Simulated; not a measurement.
Below: the magnon branches of LiTiTe2, space group P-3m1.

Computed with an electronic-structure code: PBEsol with U = 1.8 eV on Ti d; plane-wave spin-polarised DFT, collinear, default PAW files, exchange couplings from one run's states. Settings: cutoff 420 eV, 8×8×4 k-mesh, Fermi-Dirac occupations, smearing width 0.05 eV, search for lower states off, 10×10×6 mesh for the sums, bands up to c48, starting moments 0 0.9 0 0 μB. The run is spin-polarised, with a total moment of 1.00 μB a cell. Functional: PBEsol with U = 1.8 eV on Ti d. The state is ferromagnetic and need not be the lowest. Couplings at constrained moments. The cell is a computed entry of a database, at its computed volume; whether it is the phase that this substance takes at low temperature was not checked, so the results belong to this structure alone. The program's own search for lower states was off in the run that this rests on.

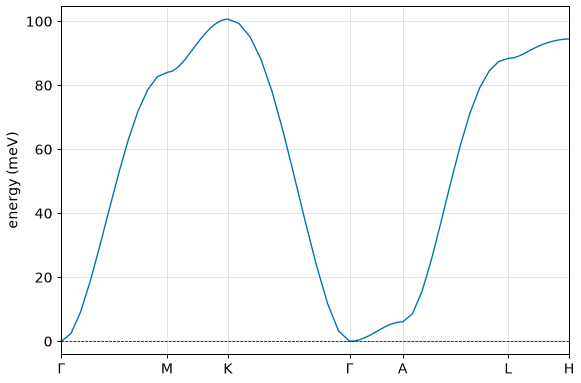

Magnon branches along the path.

Question: Describe the result.

The highest branch reaches 101 meV on this path, at K. No branch goes negative on this path. Without anisotropy a common turn of all spins costs nothing, so the lowest branch starts at zero at Γ. It rises as q², as in a ferromagnet.

Adiabatic magnons with no anisotropy gap and no damping. The magnon branches at the labelled points (meV):

```csv
point,branch 1
Γ,0.0
M,84.0
K,100.7
Γ,0.0
A,6.1
L,88.4
H,94.5
```

The run (SCF, exchange couplings and bands, from a saved state, PBEsol+U, spin-polarised, LiTiTe2, 4 atoms, k-mesh 8×8×4, cutoff 420 eV) took 11 min on 2 threads of Arm Neoverse V2, shared host. The earlier runs whose files it reads are not counted.

[Logs and program files are shortened in this print: banners, set-up blocks, solver, clock and traceback lines can be left out without a mark of their own.]

[Logs are printed without paths, hosts, clocks, repeated set-up lines and the standing remarks that a program may print on its own settings, such as how far it seeks lower states.]

[Hosts, paths, dates, database ids (printed as entryN), source tags and the programs' standing remarks are cut or masked in the printed files.]

[Where a cell is said to come from a database of computed structures, the database is the Materials Project.]
